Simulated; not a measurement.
## Run report: C₂H₂NiO₂, geometry relaxation

- system: C₂H₂NiO₂ (cis-NiH2(CO)2), multiplicity 3
- method: UKS PBE0-D4/def2-SVP

The geometry: PBE0-D4/def2-SVP start. Figures and captions count atoms from 1; the log counts them from 0 in places.

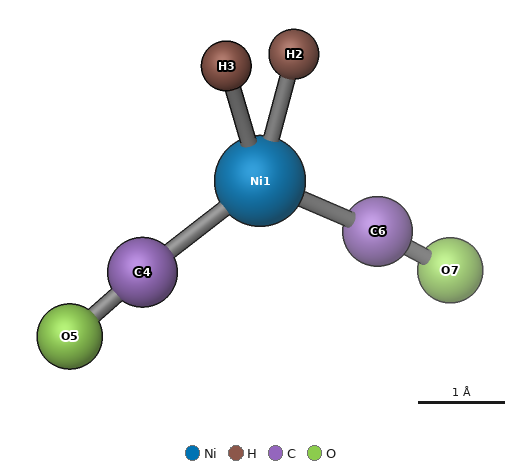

Figure 1. The starting structure (ball-and-stick view, seen at a tilt; atoms are numbered from 1 in the order of the input). Sticks mark near contacts.

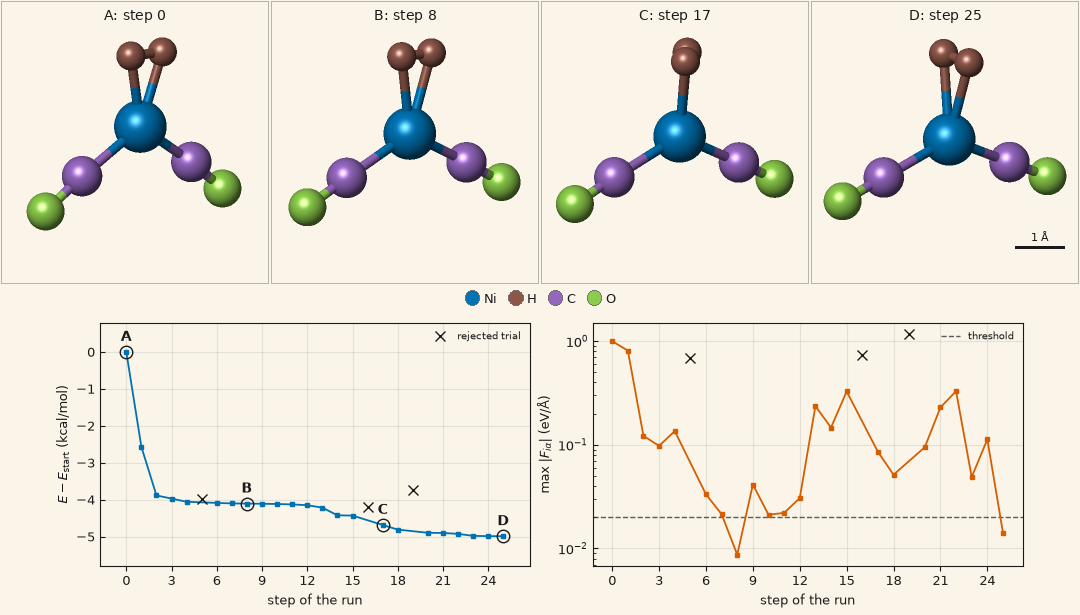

Figure 2. Frames of the relaxation (ball-and-stick view, seen at a tilt) above the curves, on which the letters mark them (the first geometry is step 0 here and step 1 in the log).

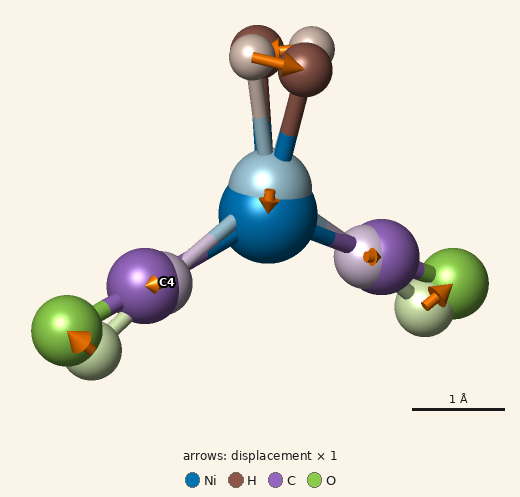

Figure 3. Start (faint) and end (solid) with the displacements as orange arrows, at true length (ball-and-stick view, seen at a tilt). The two geometries are laid on each other by the best rigid fit. Over 25 geometry steps the energy falls by 4.99 kcal/mol. The largest force component goes from 1 to 0.014 eV/Å. The line search rejected the trial steps at points 5, 16, 19 (counted from 0) and went back. The largest moves after the best rigid fit, 0.60 Å, are those of H2 and H3. By element the largest moves are H 0.60 Å, O 0.42 Å, Ni 0.27 Å, C 0.20 Å. Among the contacts that change: Ni1–H2 1.607 → 1.780 Å, Ni1–C4 1.758 → 1.824 Å, H2–H3 0.866 → 0.813 Å, C4–O5 1.142 → 1.148 Å. Among the angles that change: H2–Ni1–C4 136.7° → 110.3°, C4–Ni1–C6 117.8° → 138.3°, H2–Ni1–H3 31.3° → 26.4°. (Atoms are counted from 1 in the order of the input.)

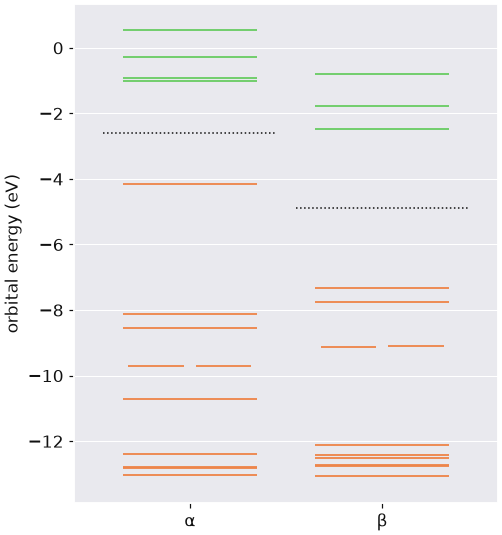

Figure 4. Orbital energies near the frontier for α and β spins; the dotted line parts filled from empty levels, and levels within 0.02 eV of each other stand side by side. α: highest filled −4.17 eV, lowest empty −1.02 eV, 3.15 eV apart; β: highest filled −7.31 eV, lowest empty −2.48 eV, 4.83 eV apart.

These pictures come from the run below.

**Input file**
```yaml
crystal:
  periodic: [false, false, false]
  atoms:
    - {symbol: Ni, position_ang: [0.185626, 0.189463, 0.001706]}
    - {symbol: H, position_ang: [1.578139, 0.990760, 0.014097]}
    - {symbol: H, position_ang: [0.959791, 1.597300, 0.009327]}
    - {symbol: C, position_ang: [-1.525205, 0.595689, -0.012420]}
    - {symbol: O, position_ang: [-2.652968, 0.776918, -0.021766]}
    - {symbol: C, position_ang: [0.625443, -1.513092, 0.004105]}
    - {symbol: O, position_ang: [0.829154, -2.637048, 0.004941]}
basis:
  gaussian: {orbitals: def2-SVP}
magnetization: {spin_polarized: true, initial_magnetization: 2}
hamiltonian: {xc: pbe0, dispersion: d4}
scf: {omitted_lower_state_checks: [starts]}
output: {orbitals: {seedname: orbitals}}
relax: {f_tol: 0.02, max_steps: 100}
```

Launch command:
```bash
dft run in.yaml --threads 4 --pin off --events-out ev --progress --plain --max-ram 3916MiB
```

**Log**
```
Functional definition: PBE0
  name "PBE0"
  cite "Adamo & Barone, J. Chem. Phys. 110, 6158 (1999) doi:10.1063/1.478522"
  cite "Perdew, Burke & Ernzerhof, Phys. Rev. Lett. 77, 3865 (1996) doi:10.1103/PhysRevLett.77.3865"
  parent pbe
  parameter a = 0.25
  parameter kappa = 0.804
  parameter beta = 0.06672455060314922
  exchange = (1 - a)*pbe_x(kappa = kappa, mu = beta*pi^2/3) + a*exact_x
  correlation = pbe_c(beta = beta)
these checks for a lower state are left out or cut short: starts
1083 factors; integrals over basis functions are off by at most 2.9e-4 eV
mean field evaluation 1: about -47212.9045 eV, gradient 3.6e1 eV
mean field evaluation 2: about -47131.0152 eV, gradient 1.9e2 eV
mean field evaluation 4: about -47216.6470 eV, gradient 1.7e1 eV
mean field evaluation 8: about -47217.7015 eV, gradient 3.8e-1 eV
mean field evaluation 16: about -47218.4842 eV, gradient 1.7e0 eV
mean field -47218.50762521 eV, -1735.2481493725 hartree, gradient 1.7e-5 eV, S^2 2.009293; 0 other end points of the search recorded, 0 dependent functions left out
the calculation of the forces begins
reference -47218.50765113 eV, -1735.2481503251 hartree; 30, 28 occupied and 67, 69 virtual orbitals, 1083 factors
relax step   1: F+E_penalty+E_count = -47218.62377056 eV  Δ(F+E_penalty+E_count) = +0.000e0 eV  max|allowed force component| = 1.001e0 eV/Å  Δτ_max = 0.0000 Å  (110 SCF iters, accepted)
these checks for a lower state are left out or cut short: starts, cluster_reference, orbital_swaps, neighbouring_geometries, increment
1083 factors; integrals over basis functions are off by at most 3.1e-4 eV
mean field evaluation 32: about -47218.6207 eV, gradient 3.9e-4 eV
mean field -47218.62069123 eV, -1735.2523044719 hartree, gradient 1.3e-5 eV, S^2 2.009525; 0 other end points of the search recorded, 0 dependent functions left out
[... from here on the field's lines of each further geometry are left out, up to the last ...]
relax step   2: F+E_penalty+E_count = -47218.73522521 eV  Δ(F+E_penalty+E_count) = -1.115e-1 eV  max|allowed force component| = 8.116e-1 eV/Å  Δτ_max = 0.0540 Å  (75 SCF iters, accepted)
relax step   3: F+E_penalty+E_count = -47218.79217324 eV  Δ(F+E_penalty+E_count) = -5.695e-2 eV  max|allowed force component| = 1.221e-1 eV/Å  Δτ_max = 0.0823 Å  (77 SCF iters, accepted)
relax step   4: F+E_penalty+E_count = -47218.79585902 eV  Δ(F+E_penalty+E_count) = -3.686e-3 eV  max|allowed force component| = 9.780e-2 eV/Å  Δτ_max = 0.0303 Å  (86 SCF iters, accepted)
relax step   5: F+E_penalty+E_count = -47218.79958676 eV  Δ(F+E_penalty+E_count) = -3.728e-3 eV  max|allowed force component| = 1.357e-1 eV/Å  Δτ_max = 0.0614 Å  (85 SCF iters, accepted)
relax step   6: F+E_penalty+E_count = -47218.79651435 eV  Δ(F+E_penalty+E_count) = +3.072e-3 eV  max|allowed force component| = 6.925e-1 eV/Å  Δτ_max = 0.0359 Å  (86 SCF iters, rejected (line search))
relax step   7: F+E_penalty+E_count = -47218.80095549 eV  Δ(F+E_penalty+E_count) = -1.369e-3 eV  max|allowed force component| = 3.331e-2 eV/Å  Δτ_max = 0.0177 Å  (78 SCF iters, accepted)
relax step   8: F+E_penalty+E_count = -47218.80151768 eV  Δ(F+E_penalty+E_count) = -5.622e-4 eV  max|allowed force component| = 2.143e-2 eV/Å  Δτ_max = 0.0222 Å  (88 SCF iters, accepted)
relax step   9: F+E_penalty+E_count = -47218.80173723 eV  Δ(F+E_penalty+E_count) = -2.195e-4 eV  max|allowed force component| = 8.720e-3 eV/Å  Δτ_max = 0.0145 Å  (83 SCF iters, accepted)
relax step  10: F+E_penalty+E_count = -47218.80196079 eV  Δ(F+E_penalty+E_count) = -2.236e-4 eV  max|allowed force component| = 4.144e-2 eV/Å  Δτ_max = 0.0280 Å  (75 SCF iters, accepted)
relax step  11: F+E_penalty+E_count = -47218.80221259 eV  Δ(F+E_penalty+E_count) = -2.518e-4 eV  max|allowed force component| = 2.116e-2 eV/Å  Δτ_max = 0.0125 Å  (82 SCF iters, accepted)
relax step  12: F+E_penalty+E_count = -47218.80270017 eV  Δ(F+E_penalty+E_count) = -4.876e-4 eV  max|allowed force component| = 2.207e-2 eV/Å  Δτ_max = 0.0161 Å  (81 SCF iters, accepted)
relax step  13: F+E_penalty+E_count = -47218.80363091 eV  Δ(F+E_penalty+E_count) = -9.307e-4 eV  max|allowed force component| = 3.067e-2 eV/Å  Δτ_max = 0.0205 Å  (80 SCF iters, accepted)
relax step  14: F+E_penalty+E_count = -47218.80648693 eV  Δ(F+E_penalty+E_count) = -2.856e-3 eV  max|allowed force component| = 2.364e-1 eV/Å  Δτ_max = 0.0726 Å  (81 SCF iters, accepted)
relax step  15: F+E_penalty+E_count = -47218.81549744 eV  Δ(F+E_penalty+E_count) = -9.011e-3 eV  max|allowed force component| = 1.470e-1 eV/Å  Δτ_max = 0.0935 Å  (92 SCF iters, accepted)
relax step  16: F+E_penalty+E_count = -47218.81581286 eV  Δ(F+E_penalty+E_count) = -3.154e-4 eV  max|allowed force component| = 3.274e-1 eV/Å  Δτ_max = 0.0408 Å  (94 SCF iters, accepted)
relax step  17: F+E_penalty+E_count = -47218.80575514 eV  Δ(F+E_penalty+E_count) = +1.006e-2 eV  max|allowed force component| = 7.367e-1 eV/Å  Δτ_max = 0.1389 Å  (111 SCF iters, rejected (line search))
relax step  18: F+E_penalty+E_count = -47218.82682423 eV  Δ(F+E_penalty+E_count) = -1.101e-2 eV  max|allowed force component| = 8.575e-2 eV/Å  Δτ_max = 0.0694 Å  (93 SCF iters, accepted)
relax step  19: F+E_penalty+E_count = -47218.83226828 eV  Δ(F+E_penalty+E_count) = -5.444e-3 eV  max|allowed force component| = 5.152e-2 eV/Å  Δτ_max = 0.0825 Å  (93 SCF iters, accepted)
relax step  20: F+E_penalty+E_count = -47218.78608191 eV  Δ(F+E_penalty+E_count) = +4.619e-2 eV  max|allowed force component| = 1.186e0 eV/Å  Δτ_max = 0.1438 Å  (87 SCF iters, rejected (line search))
relax step  21: F+E_penalty+E_count = -47218.83600136 eV  Δ(F+E_penalty+E_count) = -3.733e-3 eV  max|allowed force component| = 9.493e-2 eV/Å  Δτ_max = 0.0719 Å  (82 SCF iters, accepted)
relax step  22: F+E_penalty+E_count = -47218.83623810 eV  Δ(F+E_penalty+E_count) = -2.367e-4 eV  max|allowed force component| = 2.299e-1 eV/Å  Δτ_max = 0.0715 Å  (87 SCF iters, accepted)
relax step  23: F+E_penalty+E_count = -47218.83726695 eV  Δ(F+E_penalty+E_count) = -1.029e-3 eV  max|allowed force component| = 3.296e-1 eV/Å  Δτ_max = 0.0639 Å  (139 SCF iters, accepted)
relax step  24: F+E_penalty+E_count = -47218.83963792 eV  Δ(F+E_penalty+E_count) = -2.371e-3 eV  max|allowed force component| = 4.886e-2 eV/Å  Δτ_max = 0.0421 Å  (136 SCF iters, accepted)
relax step  25: F+E_penalty+E_count = -47218.83992084 eV  Δ(F+E_penalty+E_count) = -2.829e-4 eV  max|allowed force component| = 1.129e-1 eV/Å  Δτ_max = 0.0277 Å  (78 SCF iters, accepted)
the calculation of the forces begins
reference -47218.72920435 eV, -1735.2562922555 hartree; 30, 28 occupied and 67, 69 virtual orbitals, 1084 factors
relax step  26: F+E_penalty+E_count = -47218.84005801 eV  Δ(F+E_penalty+E_count) = -1.372e-4 eV  max|allowed force component| = 1.424e-2 eV/Å  Δτ_max = 0.0045 Å  (76 SCF iters, accepted)
these checks for a lower state are left out or cut short: starts
1084 factors; integrals over basis functions are off by at most 5.9e-4 eV
mean field -47218.72917607 eV, -1735.2562912165 hartree, gradient 1.4e-5 eV, S^2 2.008268; 0 other end points of the search recorded, 0 dependent functions left out
the calculation of the forces begins
reference -47218.72920435 eV, -1735.2562922555 hartree; 30, 28 occupied and 67, 69 virtual orbitals, 1084 factors
Total energy: -47218.84008629 eV, -1735.2603670917 hartree
Atom 0 at    -0.006377    -0.006158    -0.000035 Å, force    -0.000427    -0.000157    -0.000084 eV/Å
Atom 1 at     1.217894     1.224428    -0.395007 Å, force    -0.000117    -0.000050    -0.001550 eV/Å
Atom 2 at     1.197172     1.237652     0.417234 Å, force    -0.000801    -0.000365     0.001415 eV/Å
Atom 3 at    -1.676797     0.723123    -0.056779 Å, force    -0.012504     0.004979    -0.000063 eV/Å
Atom 4 at    -2.726736     1.186157    -0.092506 Å, force     0.014130    -0.005332     0.000297 eV/Å
Atom 5 at     0.755484    -1.662268     0.048269 Å, force     0.005702    -0.013311     0.000347 eV/Å
Atom 6 at     1.239340    -2.702945     0.078814 Å, force    -0.005983     0.014236    -0.000361 eV/Å
Dipole moment:     0.268070     0.273417     0.002461 e Å
Checks for a lower state left out: starts
```

**Trajectory as extended XYZ (Å, eV, eV/Å), 15 of the 26 frames kept, from step=1 to step=26**
```
7
Properties=species:S:1:pos:R:3:forces:R:3 step=1 energy=-47218.62377
Ni    0.1856    0.1895    0.0017    0.5592   0.5707   0.0052
H     1.5781    0.9908    0.0141    0.0201   0.4667   0.0005
H     0.9598    1.5973    0.0093    0.4660   0.0293   0.0040
C    -1.5252    0.5957   -0.0124   -0.5563   0.3157  -0.0044
O    -2.6530    0.7769   -0.0218   -1.0008   0.1653  -0.0083
C     0.6254   -1.5131    0.0041    0.3268  -0.5501   0.0023
O     0.8292   -2.6370    0.0049    0.1850  -0.9977   0.0008
7
Properties=species:S:1:pos:R:3:forces:R:3 step=3 energy=-47218.79217
Ni    0.1508    0.1539    0.0014   -0.1198  -0.1221  -0.0011
H     1.5891    1.0291    0.0142    0.0165   0.0545   0.0002
H     0.9977    1.6091    0.0097    0.0541   0.0175   0.0005
C    -1.6123    0.6481   -0.0131   -0.0731   0.0222  -0.0006
O    -2.7398    0.8810   -0.0224    0.0927   0.0077   0.0008
C     0.6796   -1.5992    0.0045    0.0239  -0.0724   0.0001
O     0.9349   -2.7219    0.0058    0.0057   0.0926   0.0001
7
Properties=species:S:1:pos:R:3:forces:R:3 step=5 energy=-47218.79959
Ni    0.1040    0.1061    0.0010   -0.0423  -0.0432  -0.0004
H     1.5670    1.0150    0.0140    0.0218  -0.0297   0.0002
H     0.9840    1.5867    0.0095   -0.0301   0.0212  -0.0002
C    -1.6374    0.6750   -0.0133   -0.0550  -0.0224  -0.0005
O    -2.7504    0.9718   -0.0224    0.1357  -0.0062   0.0011
C     0.7071   -1.6239    0.0047   -0.0213  -0.0550  -0.0002
O     1.0258   -2.7308    0.0065   -0.0089   0.1352   0.0000
7
Properties=species:S:1:pos:R:3:forces:R:3 step=6 energy=-47218.79651 accepted=F
Ni    0.0932    0.0950    0.0009   -0.0429  -0.0437  -0.0004
H     1.5574    1.0027    0.0139   -0.0411   0.0041  -0.0003
H     0.9718    1.5770    0.0094    0.0048  -0.0411   0.0000
C    -1.6443    0.6688   -0.0134    0.6925  -0.1320   0.0057
O    -2.7386    1.0057   -0.0223   -0.6524   0.1719  -0.0054
C     0.7011   -1.6308    0.0046   -0.1449   0.6874  -0.0007
O     1.0593   -2.7184    0.0068    0.1840  -0.6466   0.0010
7
Properties=species:S:1:pos:R:3:forces:R:3 step=8 energy=-47218.80152
Ni    0.0871    0.0889    0.0008   -0.0003  -0.0003   0.0000
H     1.5541    1.0010    0.0139   -0.0214   0.0057  -0.0002
H     0.9702    1.5736    0.0094    0.0061  -0.0214   0.0000
C    -1.6426    0.6786   -0.0133    0.0139  -0.0029   0.0001
O    -2.7444    1.0110   -0.0224   -0.0018   0.0067   0.0000
C     0.7107   -1.6290    0.0047   -0.0032   0.0139   0.0000
O     1.0648   -2.7240    0.0069    0.0068  -0.0017   0.0000
7
Properties=species:S:1:pos:R:3:forces:R:3 step=10 energy=-47218.80196
Ni    0.0814    0.0830    0.0007    0.0042   0.0042   0.0001
H     1.5488    0.9959   -0.0142   -0.0414   0.0276  -0.0059
H     0.9650    1.5678    0.0374    0.0287  -0.0402   0.0058
C    -1.6449    0.6816   -0.0164    0.0056  -0.0006  -0.0140
O    -2.7432    1.0254   -0.0247    0.0013   0.0025   0.0073
C     0.7138   -1.6312    0.0079   -0.0008   0.0051   0.0140
O     1.0791   -2.7226    0.0094    0.0026   0.0014  -0.0073
7
Properties=species:S:1:pos:R:3:forces:R:3 step=12 energy=-47218.80270
Ni    0.0717    0.0731    0.0006   -0.0042  -0.0038   0.0000
H     1.5371    0.9884   -0.0331    0.0134  -0.0051  -0.0199
H     0.9576    1.5558    0.0562   -0.0055   0.0134   0.0199
C    -1.6485    0.6872   -0.0223   -0.0214   0.0071  -0.0067
O    -2.7409    1.0498   -0.0240    0.0190  -0.0084   0.0014
C     0.7194   -1.6347    0.0138    0.0074  -0.0221   0.0065
O     1.1036   -2.7198    0.0089   -0.0086   0.0188  -0.0012
7
Properties=species:S:1:pos:R:3:forces:R:3 step=13 energy=-47218.80363
Ni    0.0706    0.0719    0.0007   -0.0044  -0.0045  -0.0001
H     1.5339    0.9893   -0.0533    0.0174  -0.0054  -0.0284
H     0.9583    1.5529    0.0763   -0.0068   0.0151   0.0284
C    -1.6487    0.6877   -0.0262   -0.0307   0.0117  -0.0086
O    -2.7403    1.0527   -0.0247    0.0237  -0.0109   0.0014
C     0.7198   -1.6352    0.0176    0.0123  -0.0294   0.0086
O     1.1064   -2.7193    0.0096   -0.0115   0.0234  -0.0013
7
Properties=species:S:1:pos:R:3:forces:R:3 step=15 energy=-47218.81550
Ni    0.0359    0.0370   -0.0011   -0.0219  -0.0203   0.0052
H     1.4730    1.0049   -0.1936    0.1151  -0.0866  -0.1470
H     0.9749    1.4903    0.2168   -0.0926   0.1097   0.1454
C    -1.6636    0.7042   -0.0526    0.0207   0.0021   0.0088
O    -2.7341    1.1235   -0.0313   -0.0154  -0.0074  -0.0141
C     0.7366   -1.6491    0.0437   -0.0020   0.0236  -0.0127
O     1.1772   -2.7109    0.0181   -0.0039  -0.0211   0.0144
7
Properties=species:S:1:pos:R:3:forces:R:3 step=17 energy=-47218.80576 accepted=F
Ni    0.0325    0.0335   -0.0098    0.0968   0.1036   0.0405
H     1.4083    1.0751   -0.3397   -0.4556   0.3313   0.7233
H     1.0427    1.4224    0.3664    0.3478  -0.4418  -0.7367
C    -1.6649    0.7048   -0.0656   -0.2675   0.1242   0.0007
O    -2.7353    1.1265   -0.0472    0.2700  -0.1158  -0.0144
C     0.7368   -1.6503    0.0546    0.1263  -0.2649  -0.0313
O     1.1800   -2.7120    0.0413   -0.1177   0.2634   0.0179
7
Properties=species:S:1:pos:R:3:forces:R:3 step=19 energy=-47218.83227
Ni    0.0275    0.0279   -0.0086   -0.0101  -0.0021   0.0487
H     1.3803    1.0920   -0.3311   -0.0082   0.0515   0.0125
H     1.0647    1.4018    0.3576    0.0253  -0.0436  -0.0312
C    -1.6643    0.7116   -0.0640    0.0365  -0.0336   0.0079
O    -2.7340    1.1283   -0.0514   -0.0325   0.0230  -0.0160
C     0.7439   -1.6502    0.0555   -0.0334   0.0305  -0.0463
O     1.1819   -2.7115    0.0420    0.0224  -0.0256   0.0245
7
Properties=species:S:1:pos:R:3:forces:R:3 step=21 energy=-47218.83600
Ni    0.0190    0.0200    0.0020    0.0094   0.0084  -0.0098
H     1.3432    1.1422   -0.3667   -0.0667   0.0197   0.0949
H     1.1119    1.3602    0.3882    0.0293  -0.0549  -0.0906
C    -1.6691    0.7097   -0.0579    0.0205   0.0137  -0.0006
O    -2.7355    1.1349   -0.0688   -0.0071   0.0011  -0.0010
C     0.7419   -1.6547    0.0497    0.0123   0.0223   0.0069
O     1.1886   -2.7123    0.0534    0.0022  -0.0102   0.0003
7
Properties=species:S:1:pos:R:3:forces:R:3 step=22 energy=-47218.83624
Ni    0.0139    0.0144    0.0013    0.0229   0.0210  -0.0087
H     1.2787    1.1640   -0.3887   -0.0019   0.0544   0.1224
H     1.1346    1.2973    0.4104    0.0593   0.0048  -0.1189
C    -1.6612    0.7151   -0.0591   -0.2299   0.0906   0.0037
O    -2.7220    1.1556   -0.0774    0.0943  -0.0376  -0.0046
C     0.7472   -1.6472    0.0501    0.0950  -0.2265   0.0038
O     1.2087   -2.6991    0.0634   -0.0397   0.0932   0.0023
7
Properties=species:S:1:pos:R:3:forces:R:3 step=24 energy=-47218.83964
Ni    0.0061    0.0071   -0.0001    0.0178   0.0161   0.0006
H     1.2381    1.2260   -0.3941   -0.0021  -0.0020  -0.0268
H     1.1987    1.2568    0.4165   -0.0015  -0.0012   0.0270
C    -1.6702    0.7170   -0.0568    0.0101  -0.0070   0.0006
O    -2.7303    1.1550   -0.0899   -0.0450   0.0268  -0.0021
C     0.7485   -1.6556    0.0483   -0.0065   0.0162  -0.0014
O     1.2089   -2.7063    0.0760    0.0272  -0.0489   0.0022
7
Properties=species:S:1:pos:R:3:forces:R:3 step=26 energy=-47218.84006
Ni   -0.0064   -0.0062    0.0000   -0.0004  -0.0002  -0.0001
H     1.2179    1.2244   -0.3950   -0.0001  -0.0001  -0.0015
H     1.1972    1.2377    0.4172   -0.0008  -0.0004   0.0014
C    -1.6768    0.7231   -0.0568   -0.0125   0.0050  -0.0001
O    -2.7267    1.1862   -0.0925    0.0141  -0.0053   0.0003
C     0.7555   -1.6623    0.0483    0.0057  -0.0133   0.0003
O     1.2393   -2.7029    0.0788   -0.0060   0.0142  -0.0004
```

**Results in brief**

| quantity | value |
| --- | --- |
| outcome | converged |
| total energy | −47218.8401 eV |
| mean-field energy | −47218.7292 eV |
| dispersion energy | −0.1109 eV |
| ⟨S²⟩ | 2.008 |
| SCF solution under orbital rotations | stable |
| HOMO (either spin) | −4.17 eV |
| LUMO (either spin) | −2.48 eV |
| largest force (length of the vector) at the end | 0.015 eV/Å |
| dipole moment | 1.84 D |
| hardware | 4 threads of Intel Xeon @ 2.50GHz, 15 GiB of memory available, shared host |
| wall time | 1.7 min (CPU time 6.1 min) |
| peak memory | 0.36 GiB |
